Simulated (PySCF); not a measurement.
NbRu: density-of-states run

- system: NbRu (Pm-3m, 2 atoms in the cell)
- method: Kohn-Sham DFT of a periodic cell in Gaussian orbitals, PBEsol, DZVP-MOLOPT-SR/GTH-PBE, no spin polarisation (PySCF 2.14.0)

The structure derives from an entry of the Crystallography Open Database.

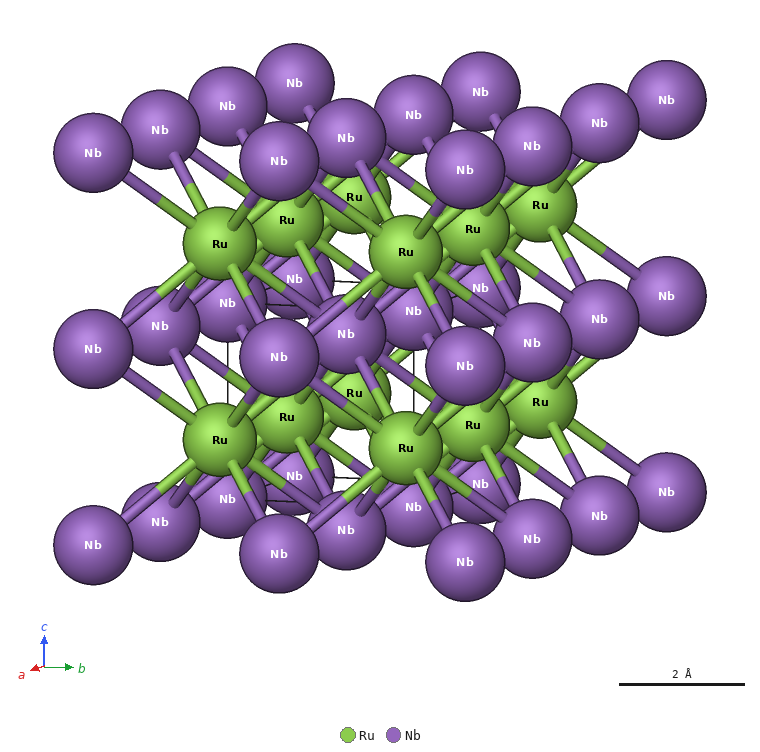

*The structure (ball-and-stick view of the cell of the calculation, repeated 3 × 2 × 2, seen slightly off an axis).*

Near neighbours in the crystal (not all of them lie inside the picture): Ru has 8 Nb at 2.76 Å; Nb has 8 Ru at 2.76 Å.

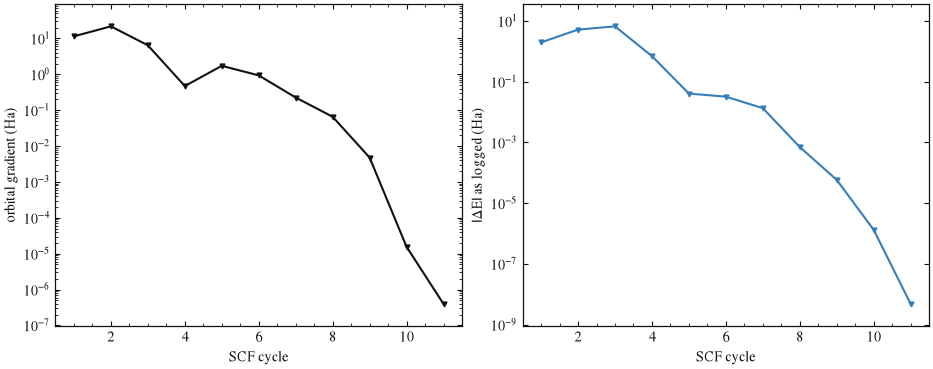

*Convergence of the self-consistent field: orbital gradient and size of the energy change against the SCF cycle.*

The residual comes down, with one marked jump up, by a factor of about 4, at step 5.

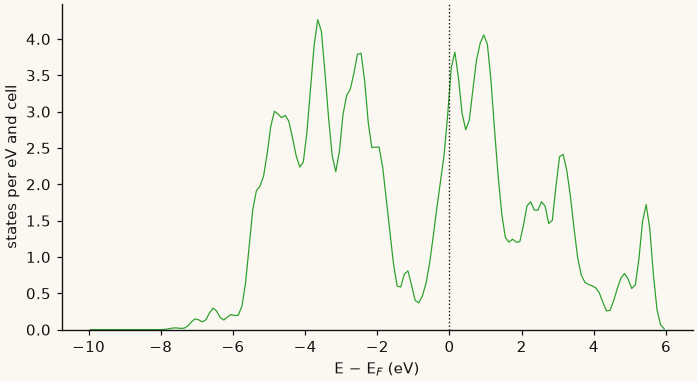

*Density of states from the levels on the mesh of the run, whose fine structure reflects that mesh, with energies from the Fermi level of the run.*

At the top of the window the curve may fall because the computed bands end.

The input and output of the run follow.

## Input
```python
import json
import numpy as np
from pyscf.pbc import gto, scf, dft, df

cell = gto.Cell()
cell.fromfile('NbRu.xyz')
cell.basis = {'Nb': 'DZVP-MOLOPT-SR-GTH-q13', 'Ru': 'DZVP-MOLOPT-SR-GTH-q16'}
cell.pseudo = {'Nb': 'GTH-PBE-q13', 'Ru': 'GTH-PBE-q16'}
cell.ke_cutoff = 70  # hartree
cell.exp_to_discard = 0.05
cell.precision = 1e-08
cell.space_group_symmetry = True
cell.symmorphic = False
cell.max_memory = 4900  # MB
cell.verbose = 4
cell.build()

res = {}
kpts = cell.make_kpts([6, 6, 6], space_group_symmetry=True, time_reversal_symmetry=True)
cell.space_group_symmetry = False  # the mesh holds the operations; no search on the supercells of the integral code
mf = dft.KRKS(cell, kpts, xc='pbesol')
mf = mf.multigrid_numint()
mf = mf.smearing(sigma=0.00183747, method='fermi')  # hartree
mf.conv_tol = 1e-07
mf.max_cycle = 60

mf.kernel()
res.update(converged=bool(mf.converged), e_tot=mf.e_tot, nelec=cell.nelectron, nao=cell.nao, mesh=list(map(int, cell.mesh)), a=cell.lattice_vectors().tolist(), coords=cell.atom_coords().tolist(),
           mo_energy=[np.real(x).tolist() for x in mf.mo_energy], mo_occ=[np.real(x).tolist() for x in mf.mo_occ])
res.update(e_free=mf.e_free, e_zero=mf.e_zero)
res.update(kpts=kpts.kpts_scaled_ibz.tolist(), weights=kpts.weights_ibz.tolist())
res['parts'] = {k: float(np.real(v)) for k, v in mf.scf_summary.items() if np.isscalar(v)}
json.dump(res, open('results.json', 'w'))
if not mf.converged:
    raise SystemExit('SCF not converged')

print('levels (eV)')
for i, kp in enumerate(res['kpts'][:40]):
    print('k %7.4f %7.4f %7.4f  ' % tuple(kp), ' '.join('%.3f' % (x * 27.211386) for x in res['mo_energy'][i][:20]))

mf = mf.to_khf()  # unfold to the whole mesh
kpts = mf.kpts
# Mulliken populations
dm, s = np.asarray(mf.make_rdm1()), np.asarray(mf.get_ovlp())
sites = cell.aoslice_by_atom()[:, 2:]
tot = np.einsum('kij,kji->i', dm, s).real / len(kpts)
res['mulliken'] = [cell.atom_charge(i) - tot[a0:a1].sum() for i, (a0, a1) in enumerate(sites)]
print('Mulliken charges', np.round(res['mulliken'], 5))

# density of states, Gaussians of 0.15 eV
e = np.asarray(mf.mo_energy).real.reshape(1, -1) * 27.211386
ef = mf.get_fermi()
ef = np.max(ef) * 27.211386
x = np.arange(-15, 10.01, 0.1) + round(ef, 1)
dos = np.exp(-((x[:, None, None] - e) / 0.15) ** 2 / 2).sum(-1).T / (0.15 * np.sqrt(2 * np.pi) * len(kpts)) * 2
res.update(dos_e=x.tolist(), dos=dos.tolist())
for a, b in zip(x[::5], dos.T[::5]):
    print('%8.2f' % a, ' '.join('%9.4f' % y for y in b))
res['done'] = True
json.dump(res, open('results.json', 'w'))
```

## File NbRu.xyz
```
2
Lattice="3.1840000000 0.0000000000 0.0000000000 0.0000000000 3.1840000000 0.0000000000 0.0000000000 0.0000000000 3.1840000000" Properties=species:S:1:pos:R:3 pbc="T T T"
Ru     1.5920000000      1.5920000000      1.5920000000
Nb     0.0000000000      0.0000000000      0.0000000000
```

Command:
```bash
OMP_NUM_THREADS=2 python -u run.py > log
```

## Output
```
UserWarning: Electron number 85 and spin 0 are not consistent in cell

  warnings.warn('Electron number %d and spin %d are not consistent '
UserWarning: Electron number 29 and spin 0 are not consistent in cell

  warnings.warn('Electron number %d and spin %d are not consistent '
Discarded 0 diffused primitive functions, 0 contracted functions
time reversal: False
k-points in IBZ                         weights
  0:  0.000000,  0.000000,  0.000000    1/216
  1:  0.500000,  0.000000,  0.000000    3/216
  2:  0.500000,  0.500000,  0.000000    3/216
  3:  0.500000,  0.500000,  0.500000    1/216
  4:  0.666667,  0.000000,  0.000000    6/216
  5:  0.666667,  0.500000,  0.000000    12/216
  6:  0.666667,  0.500000,  0.500000    6/216
  7:  0.666667,  0.666667,  0.000000    12/216
  8:  0.666667,  0.666667,  0.500000    12/216
  9:  0.666667,  0.666667,  0.666667    8/216
 10:  0.833333,  0.000000,  0.000000    6/216
 11:  0.833333,  0.500000,  0.000000    12/216
 12:  0.833333,  0.500000,  0.500000    6/216
 13:  0.833333,  0.666667,  0.000000    24/216
 14:  0.833333,  0.666667,  0.500000    24/216
 15:  0.833333,  0.666667,  0.666667    24/216
 16:  0.833333,  0.833333,  0.000000    12/216
 17:  0.833333,  0.833333,  0.500000    12/216
 18:  0.833333,  0.833333,  0.666667    24/216
 19:  0.833333,  0.833333,  0.833333    8/216

******** <class 'pyscf.pbc.scf.smearing.SmearingKsymAdaptedKRKS'> ********
method = SmearingKsymAdaptedKRKS
initial guess = minao
damping factor = 0
level_shift factor = 0
DIIS = <class 'pyscf.scf.diis.CDIIS'>
diis_start_cycle = 1
diis_space = 8
diis_damp = 0
SCF conv_tol = 1e-07
SCF conv_tol_grad = None
SCF max_cycles = 60
direct_scf = True
direct_scf_tol = 1e-13

******** PBC SCF flags ********
N kpts (BZ) = 216
N kpts (IBZ) = 20
Exchange divergence treatment (exxdiv) = ewald
    madelung (= occupied orbital energy shift) = 0.07859260713682473
    Total energy shift due to Ewald probe charge = -1/2 * Nelec*madelung = -1.13959280348
DF object = <pyscf.pbc.df.fft.FFTDF object>
XC functionals = pbesol
small_rho_cutoff = 0
Uniform grid, mesh = [25 25 25]
Set gradient conv threshold to 0.000316228
nelec by numeric integration = 29.000000000383103
init E= -151.472902870607
    sigma = 0.00183747  Optimized mu = 0.839030943926  entropy = 0.214672884798
nelec by numeric integration = 29.000000002005038
    Total E(T) = -149.494555339166  Free energy = -149.494949794152  E0 = -149.494752566659
cycle= 1 E= -149.494555339166  delta_E= 1.98  |g|= 11.5  |ddm|=   25
    sigma = 0.00183747  Optimized mu = 0.701304176297  entropy = 0.13248147495
nelec by numeric integration = 28.999999999813447
    Total E(T) = -144.286301119877  Free energy = -144.286544550613  E0 = -144.286422835245
cycle= 2 E= -144.286301119877  delta_E= 5.21  |g|= 21.8  |ddm|=  122
    sigma = 0.00183747  Optimized mu = 0.761744635712  entropy = 0.242663120324
nelec by numeric integration = 29.00000000108765
    Total E(T) = -150.954182716661  Free energy = -150.954628602865  E0 = -150.954405659763
cycle= 3 E= -150.954182716661  delta_E= -6.67  |g|= 6.46  |ddm|=  120
    sigma = 0.00183747  Optimized mu = 0.753330691983  entropy = 0.574223202791
nelec by numeric integration = 28.99999999950633
    Total E(T) = -151.650665434463  Free energy = -151.651720552372  E0 = -151.651192993417
cycle= 4 E= -151.650665434463  delta_E= -0.696  |g|= 0.472  |ddm|=   10
    sigma = 0.00183747  Optimized mu = 0.762743374403  entropy = 0.498762897144
nelec by numeric integration = 29.000000000100506
    Total E(T) = -151.609830160729  Free energy = -151.61074662259  E0 = -151.61028839166
cycle= 5 E= -151.609830160729  delta_E= 0.0408  |g|= 1.73  |ddm|= 4.84
    sigma = 0.00183747  Optimized mu = 0.759933179847  entropy = 0.500482956513
nelec by numeric integration = 28.9999999996062
    Total E(T) = -151.642154862491  Free energy = -151.643074484909  E0 = -151.6426146737
cycle= 6 E= -151.642154862491  delta_E= -0.0323  |g|= 0.937  |ddm|= 2.44
    sigma = 0.00183747  Optimized mu = 0.762537847206  entropy = 0.49788925996
nelec by numeric integration = 28.999999999754703
    Total E(T) = -151.655687455891  Free energy = -151.65660231247  E0 = -151.656144884181
cycle= 7 E= -151.655687455891  delta_E= -0.0135  |g|= 0.226  |ddm|= 1.82
    sigma = 0.00183747  Optimized mu = 0.762339745521  entropy = 0.514055803891
nelec by numeric integration = 28.99999999981474
    Total E(T) = -151.656394442568  Free energy = -151.657339004686  E0 = -151.656866723627
cycle= 8 E= -151.656394442568  delta_E= -0.000707  |g|= 0.0657  |ddm|= 0.309
    sigma = 0.00183747  Optimized mu = 0.762601069175  entropy = 0.521207440628
nelec by numeric integration = 28.999999999862904
    Total E(T) = -151.656453183605  Free energy = -151.657410886641  E0 = -151.656932035123
cycle= 9 E= -151.656453183605  delta_E= -5.87e-05  |g|= 0.0048  |ddm|= 0.144
    sigma = 0.00183747  Optimized mu = 0.762582511606  entropy = 0.520696342846
nelec by numeric integration = 28.999999999859018
    Total E(T) = -151.656454510825  Free energy = -151.657411274734  E0 = -151.656932892779
cycle= 10 E= -151.656454510825  delta_E= -1.33e-06  |g|= 1.56e-05  |ddm|= 0.0103
    sigma = 0.00183747  Optimized mu = 0.76258264725  entropy = 0.520698966161
nelec by numeric integration = 28.999999999859043
    Total E(T) = -151.656454506008  Free energy = -151.657411274738  E0 = -151.656932890373
cycle= 11 E= -151.656454506008  delta_E= 4.82e-09  |g|= 3.97e-07  |ddm|= 5.23e-05
    sigma = 0.00183747  Optimized mu = 0.762582646652  entropy = 0.520698613905
nelec by numeric integration = 28.999999999859117
    Total E(T) = -151.656454506656  Free energy = -151.657411274738  E0 = -151.656932890697
Extra cycle  E= -151.656454506656  delta_E= -6.47e-10  |g|= 2.89e-06  |ddm|= 6.58e-06
converged SCF energy = -151.656454506656
levels (eV)
k  0.0000  0.0000  0.0000   -55.274 -36.331 -22.394 -22.394 -22.394 -11.079 -11.079 -11.079 13.148 15.077 15.077 18.511 18.511 18.511 21.636 21.636 24.201 24.201 24.201 30.023
k  0.5000  0.0000  0.0000   -55.267 -36.307 -22.480 -22.379 -22.379 -11.469 -11.073 -11.073 16.474 16.631 17.036 18.448 18.598 18.598 19.512 20.544 20.544 21.750 22.489 24.893
k  0.5000  0.5000  0.0000   -55.262 -36.276 -22.495 -22.495 -22.369 -11.379 -11.379 -11.034 15.030 15.235 16.858 16.858 20.523 20.863 21.914 21.914 22.148 24.012 24.571 24.571
k  0.5000  0.5000  0.5000   -55.256 -36.247 -22.472 -22.472 -22.472 -11.394 -11.394 -11.394 17.338 17.338 17.338 17.880 17.880 17.880 20.591 20.591 24.133 24.133 28.287 30.887
k  0.6667  0.0000  0.0000   -55.269 -36.313 -22.459 -22.383 -22.383 -11.374 -11.075 -11.075 15.176 16.197 16.464 18.502 18.502 19.185 19.571 21.286 21.286 22.095 22.984 25.489
k  0.6667  0.5000  0.0000   -55.263 -36.284 -22.491 -22.466 -22.372 -11.402 -11.304 -11.044 15.372 15.536 17.195 17.232 18.985 20.217 20.718 21.470 22.603 23.802 24.149 24.702
k  0.6667  0.5000  0.5000   -55.257 -36.254 -22.478 -22.478 -22.446 -11.390 -11.390 -11.305 16.797 16.925 16.987 16.987 18.813 18.813 20.574 20.836 23.375 24.102 28.886 28.886
k  0.6667  0.6667  0.0000   -55.264 -36.291 -22.470 -22.459 -22.375 -11.336 -11.307 -11.052 15.363 15.840 17.225 17.864 18.217 19.102 20.810 21.399 21.938 22.796 24.446 26.210
k  0.6667  0.6667  0.5000   -55.259 -36.262 -22.481 -22.454 -22.449 -11.393 -11.315 -11.295 16.506 16.566 17.272 17.423 18.111 18.743 20.800 21.009 22.861 23.753 27.881 27.894
k  0.6667  0.6667  0.6667   -55.260 -36.269 -22.456 -22.454 -22.454 -11.313 -11.313 -11.302 16.496 17.105 17.105 17.429 17.808 17.808 21.234 21.234 22.911 22.911 25.939 30.217
k  0.8333  0.0000  0.0000   -55.272 -36.325 -22.416 -22.391 -22.391 -11.179 -11.078 -11.078 13.722 15.370 15.530 18.478 18.478 18.705 21.011 21.852 22.975 22.975 23.820 28.176
k  0.8333  0.5000  0.0000   -55.266 -36.299 -22.484 -22.408 -22.377 -11.447 -11.151 -11.064 16.155 16.281 17.408 18.027 18.293 18.408 19.982 20.587 22.062 22.268 23.145 24.921
k  0.8333  0.5000  0.5000   -55.260 -36.269 -22.489 -22.489 -22.395 -11.383 -11.383 -11.126 15.570 15.741 16.854 16.854 20.496 20.496 20.540 20.900 22.459 24.042 26.259 26.259
k  0.8333  0.6667  0.0000   -55.267 -36.306 -22.461 -22.410 -22.380 -11.357 -11.157 -11.067 15.330 16.190 16.901 17.839 18.334 18.891 20.333 20.868 21.585 22.133 23.801 26.233
k  0.8333  0.6667  0.5000   -55.262 -36.276 -22.488 -22.461 -22.398 -11.399 -11.305 -11.132 15.850 15.965 17.114 17.130 18.732 19.577 20.835 21.461 21.839 23.743 25.645 26.131
k  0.8333  0.6667  0.6667   -55.263 -36.284 -22.465 -22.458 -22.401 -11.326 -11.309 -11.139 15.923 16.277 17.150 17.438 18.132 18.375 21.113 21.757 21.764 23.385 24.000 27.977
k  0.8333  0.8333  0.0000   -55.270 -36.319 -22.419 -22.409 -22.387 -11.187 -11.157 -11.074 14.212 15.662 15.927 18.046 18.366 19.126 21.131 21.685 21.926 21.936 24.253 28.928
k  0.8333  0.8333  0.5000   -55.264 -36.292 -22.485 -22.408 -22.403 -11.431 -11.155 -11.135 16.384 16.389 17.043 17.469 18.162 18.699 20.524 20.931 21.170 23.438 23.999 25.355
k  0.8333  0.8333  0.6667   -55.266 -36.298 -22.461 -22.407 -22.407 -11.344 -11.155 -11.147 15.683 16.635 16.851 17.667 17.827 18.200 20.894 21.512 21.709 22.495 23.306 27.442
k  0.8333  0.8333  0.8333   -55.269 -36.312 -22.415 -22.415 -22.405 -11.183 -11.156 -11.156 14.693 16.127 16.127 17.917 17.917 18.876 21.378 21.460 21.460 23.043 23.043 30.605
Mulliken charges [-0.27666  0.27666]
    5.80    0.0000
    6.30    0.0000
    6.80    0.0000
    7.30    0.0000
    7.80    0.0000
    8.30    0.0000
    8.80    0.0000
    9.30    0.0000
    9.80    0.0000
   10.30    0.0000
   10.80    0.0000
   11.30    0.0000
   11.80    0.0000
   12.30    0.0000
   12.80    0.0017
   13.30    0.0176
   13.80    0.1358
   14.30    0.2550
   14.80    0.1938
   15.30    1.6512
   15.80    2.8012
   16.30    2.8682
   16.80    2.7158
   17.30    3.5405
   17.80    2.9600
   18.30    3.8040
   18.80    2.5126
   19.30    0.6007
   19.80    0.4020
   20.30    1.2815
   20.80    3.6041
   21.30    2.8856
   21.80    3.9314
   22.30    1.2649
   22.80    1.4360
   23.30    1.7602
   23.80    2.3806
   24.30    0.9984
   24.80    0.5773
   25.30    0.3994
   25.80    0.5658
   26.30    1.3907
   26.80    0.0011
   27.30    0.3789
   27.80    0.8333
   28.30    0.2015
   28.80    0.4572
   29.30    0.1652
   29.80    0.0290
   30.30    0.8766
   30.80    1.2794
```

## Key numbers

| quantity | value |
| --- | --- |
| outcome | converged |
| space group (tolerance 0.01 Å) | Pm-3m (221) |
| electrons treated | 29 |
| free energy | −4126.8084 eV |
| total energy | −4126.7824 eV |
| Fermi energy | 20.751 eV |
| gap on the k-point mesh | none (metallic) |
| hardware | 2 threads of Arm Neoverse V1, 24 GiB of memory available, shared host |
| wall time | 2.9 min (CPU time 5.5 min) |
| peak memory | 2.1 GiB |
